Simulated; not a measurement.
## Geometry relaxation, with input and output: Ga6HN6 (part 1 of 3)

System: Ga6HN6 (slab, 13 atoms in the cell).
Method: DFT RPBE, scalar-relativistic, plane waves, PAW, spin-polarised.

The structure derives from an entry of the Crystallography Open Database. The input holds or restrains some coordinates. Forces given for the steps count only the free coordinates. Figures and captions count atoms from 1; the log counts them from 0 in places.

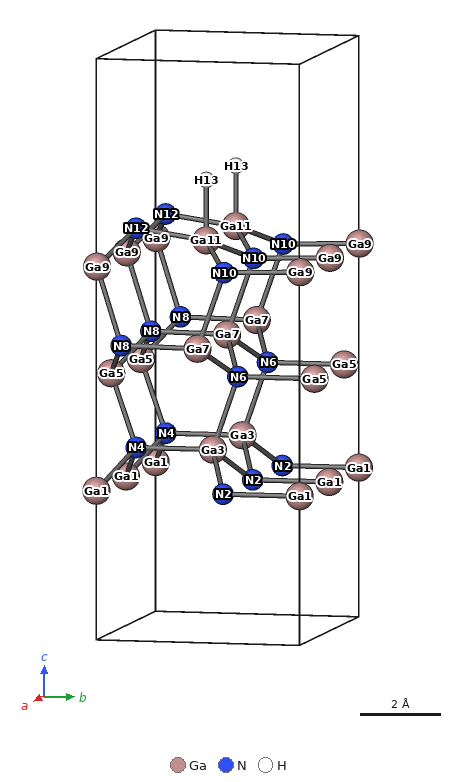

The input geometry (ball-and-stick view of the 2 × 1 repeat of the cell, with the vacuum cut short, seen slightly off an axis; atoms are numbered from 1 in the order of the input). An atom can appear more than once, as a periodic image.

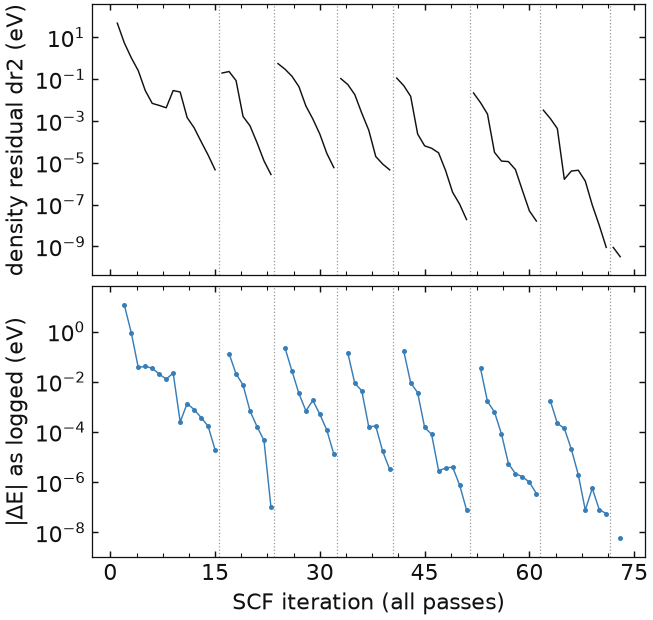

Convergence of the self-consistent field: density residual dr2 and size of the energy change against the SCF iteration. The dotted lines part the SCF passes of the relaxation: geometry steps, rejected trials and re-solves on a re-selected basis. The 8 passes take 2 to 15 iterations each, 73 in all.

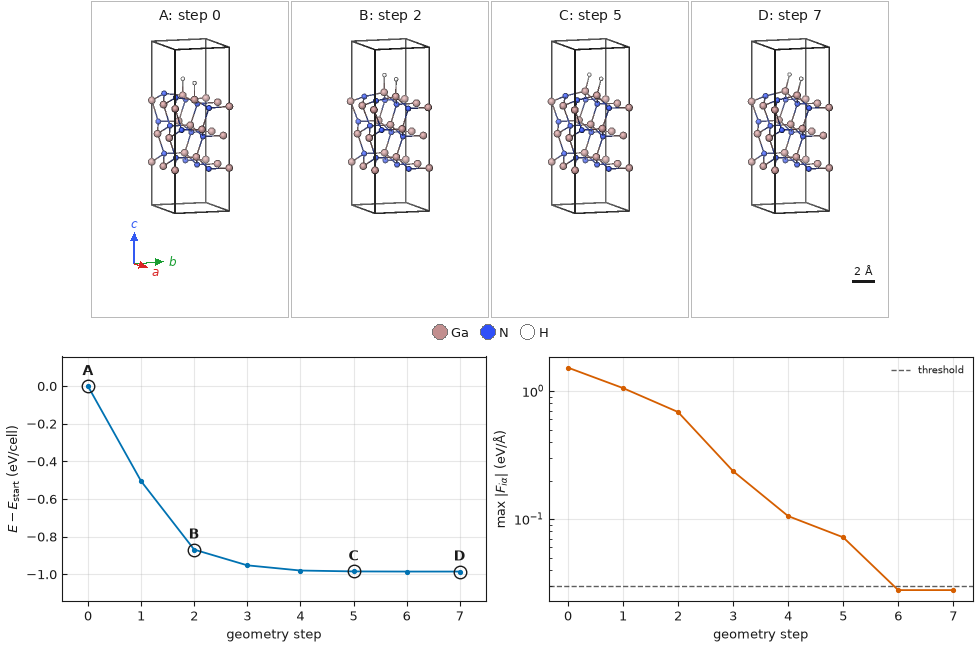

Frames of the restrained relaxation (ball-and-stick view of the 2 × 1 repeat of the cell, with the vacuum cut short, seen slightly off an axis) above the curves, on which the letters mark them (the first geometry is step 0 here and step 1 in the log).

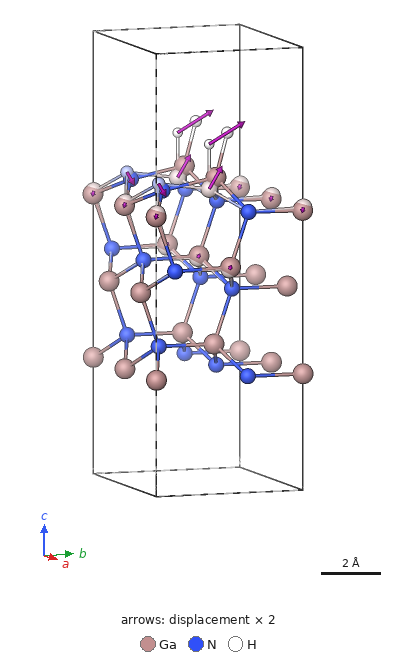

Start (faint) and end (solid) with the displacements as pink arrows, magnified 2 times (ball-and-stick view of the 2 × 1 repeat of the cell, with the vacuum cut short, seen slightly off an axis). The atom that moves furthest is H13 (0.75 Å). By element the largest moves are H 0.75 Å, Ga 0.46 Å, N 0.28 Å. The cell doesn't change. Among the contacts that change: Ga11–N12 1.842 → 1.962 Å, Ga7–N10 2.072 → 1.977 Å, N10–Ga11 1.930 → 2.010 Å, N8–Ga9 2.088 → 2.023 Å. Among the angles that change: N12–Ga11–H13 81.9° → 116.3°, N10–Ga11–N12 118.6° → 101.5°, Ga7–N10–Ga11 99.0° → 112.4°. The energy falls by 0.985 eV per cell of the calculation in 7 geometry steps. Largest force component: 1.5 eV/Å at the start, 0.028 eV/Å at the end. (Atoms are counted from 1 in the order of the input.)

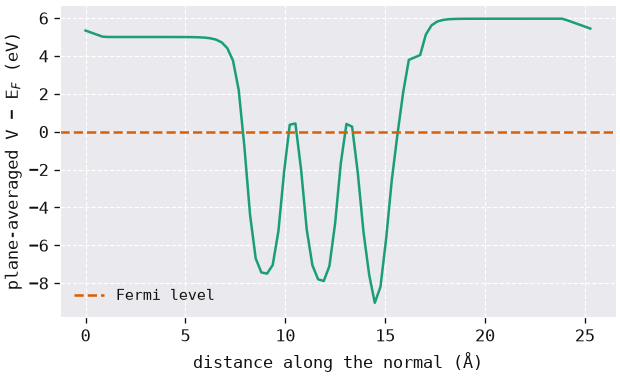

Plane average of the electrostatic potential energy of an electron across the cell, from the Fermi level. The vacuum level lies 5.97 eV above the Fermi level on the upper side and 5.00 eV on the lower.

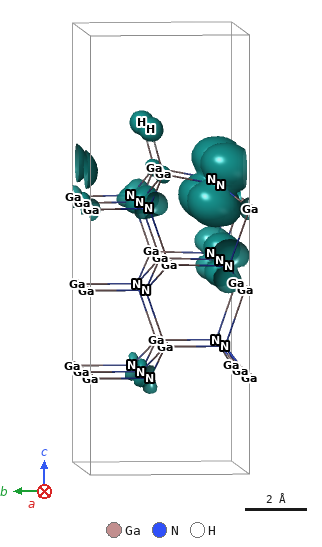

Isosurface of the spin density at +0.02 e/Å³ (teal), seen at an oblique angle. Sticks mark near contacts. The spin density sits on N: +0.5 μB in one cell of 13 atoms: a single local moment. The cell of the calculation (13 atoms) carries 1.0 μB net. The fields are those of the smooth PAW valence density.

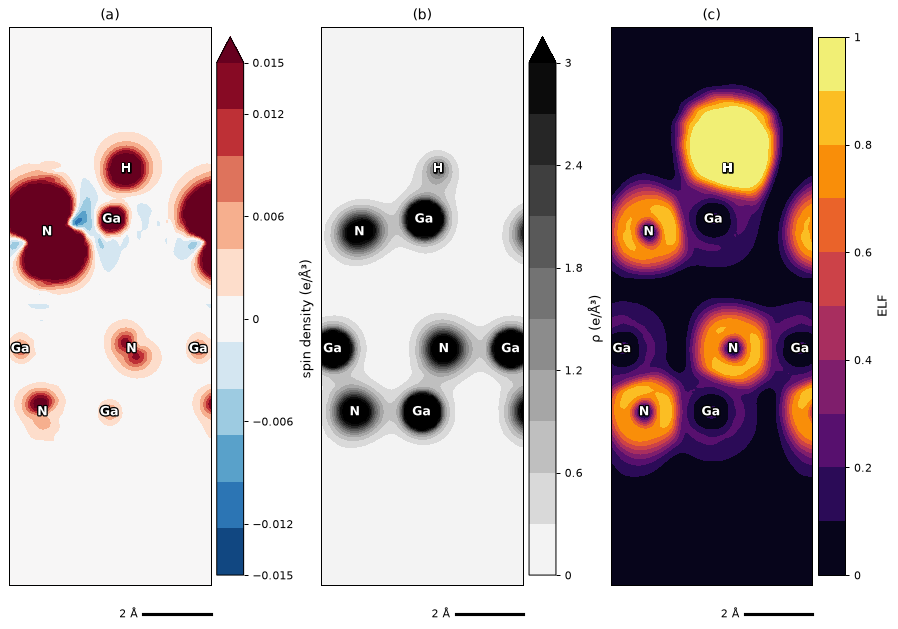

(a) magnetisation density (up minus down); (b) valence pseudo-density; (c) ELF on the (100) plane of the calculation cell, a cut from vacuum to vacuum. The section cuts through Ga, N and H sites. Ga–H (1.56 Å): the density is about 0.92 e/Å³ at the midpoint, with its minimum of 0.79 e/Å³ about 0.9 Å from Ga; the ELF climbs to about 1 towards the hydrogen, as it does in any bond to H. Ga–N (1.99 Å): ρ at the midpoint is about 0.68 e/Å³; the ELF is about 0.45 at the midpoint. The density dies away to nearly zero in the vacuum. The spin density sits on N: +0.5 μB in one cell of 13 atoms: a single local moment. The cell of the calculation (13 atoms) carries 1.0 μB net.

These pictures come from the run below.

**Input**
```yaml
crystal:
  lattice:
    - [3.2441795723, 0.0, 0.0]
    - [0.0, 5.2826138122, 0.0]
    - [0.0, 0.0, 25.5555978227]
  atoms:
    - { symbol: Ga, position: [0.0, 0.0009668939, 0.3326081455] }
    - { symbol: "N", position: [0.0, 0.6240331061, 0.3326081455] }
    - { symbol: Ga, position: [0.5, 0.5009668939, 0.3692542839] }
    - { symbol: "N", position: [0.5, 0.1240331061, 0.3692542839] }
    - { symbol: Ga, position: [0.5, 0.0009668939, 0.4425465607] }
    - { symbol: "N", position: [0.5, 0.6240331061, 0.4425465607] }
    - { symbol: Ga, position: [0.0, 0.4983153529, 0.4768280379] }
    - { symbol: "N", position: [0.0, 0.1228885536, 0.4779281328] }
    - { symbol: Ga, position: [0.0, 0.0041986838, 0.5558695087] }
    - { symbol: "N", position: [0.0, 0.6284261826, 0.5533178793] }
    - { symbol: Ga, position: [0.5, 0.4685084347, 0.5774819668] }
    - { symbol: "N", position: [0.5, 0.1233411207, 0.5876004022] }
    - { symbol: H, position: [0.5, 0.4685084347, 0.6376872759], spin: 1.0 }
basis:
  ecutwfc: 420
kpoints:
  mp_grid: { grid: [8, 5, 1] }
hamiltonian:
  xc: rpbe
scf:
  occupations: { method: gaussian, width: 0.05 }
output:
  forces: true
  eigenvalues: true
  populations: true
  write_density: true
  write_potential: true
  elf: true
  volumetric_format: npy
magnetization:
  spin_polarized: true
relax:
  adjacent_minimum: "off"
  f_tol: 0.03
  max_steps: 70
  constraints: [{ sites: [0, 1, 2, 3, 4, 5] }]
efield:
  axis: 3
  dipole_correction: true
```

Launch command:
```bash
dft run input.yaml --threads 2 --pin off --max-ram 5120MiB --backend cpu --events-out ev --progress --plain --runs-dir out
```

**The program's output**
```
Engine: dft, aarch64-unknown-linux-gnu
Pseudopotentials: kind: paw
Pseudopotential: Ga, paw, valence charge 13, recommended cutoff 420 eV (normal), Ga.paw
Pseudopotential: N, paw, valence charge 5, recommended cutoff 420 eV (normal), N.paw
Pseudopotential: H, paw, valence charge 1, recommended cutoff 420 eV (normal), H.paw
Functional definition: RPBE
  parameter kappa = 0.804
  parameter beta = 0.06672455060314922
  exchange = rpbe_x(kappa = kappa, mu = beta*pi^2/3)
  correlation = pbe_c(beta = beta)
Crystal: 13 atoms, lattice volume = 437.965 Å³
Basis set: ecut = 420 eV, 8595 PW (Γ), exchange–correlation on 48×72×360 points (8 copies of the dense FFT grid, shifted against one another)
Bands: 68, of which v1, the nominal top of the filled ones, is band 55 counted from 1 (54 counted from 0)
Symmetry: 2 space group operations
k-points: 15 of 40 (time reversal used)
Non-local potential: Ga, projectors of the file, l = 0: 2, l = 1: 2, l = 2: 3, l = 3: 1
Non-local potential: N, projectors of the file, l = 0: 2, l = 1: 2, l = 2: 1
Non-local potential: H, projectors of the file, l = 0: 2, l = 1: 1
PAW form: soft (Blöchl's): semilocal exchange-correlation on the pseudo side does not see the compensation charge
PAW frozen core: Ga, regenerated for the run's functional, and the local potential with it (the file was generated under x = pbe(κ = 0.804, μ = 0.2195149727645171), c = pbe(β = 0.06672455060314922))
PAW frozen core: N, regenerated for the run's functional, and the local potential with it (the file was generated under x = pbe(κ = 0.804, μ = 0.2195149727645171), c = pbe(β = 0.06672455060314922))
PAW one-centre angular grid: Ga, 590 points (default); XC on 64 Gauss nodes
PAW one-centre angular grid: N, 110 points (default); XC on 64 Gauss nodes
PAW one-centre angular grid: H, 110 points (default); XC on 64 Gauss nodes
Initial density: superposition of atomic densities (neutral atoms: chi_scale 0, normalization atom)
Starting moments: Σ|m| = 1 μB on 1 of 13 sites
Initial wavefunctions: pseudopotential atomic-orbital guess
Functional: x = rpbe, c = pbe(β = 0.06672455060314922)
```

Run time: the RPBE relaxation behind this (13 atoms in its input) took 11 min of wall time on 2 threads of Arm Neoverse V2, with a peak memory of 1.1 GiB. The host was shared, and the program was a development build.
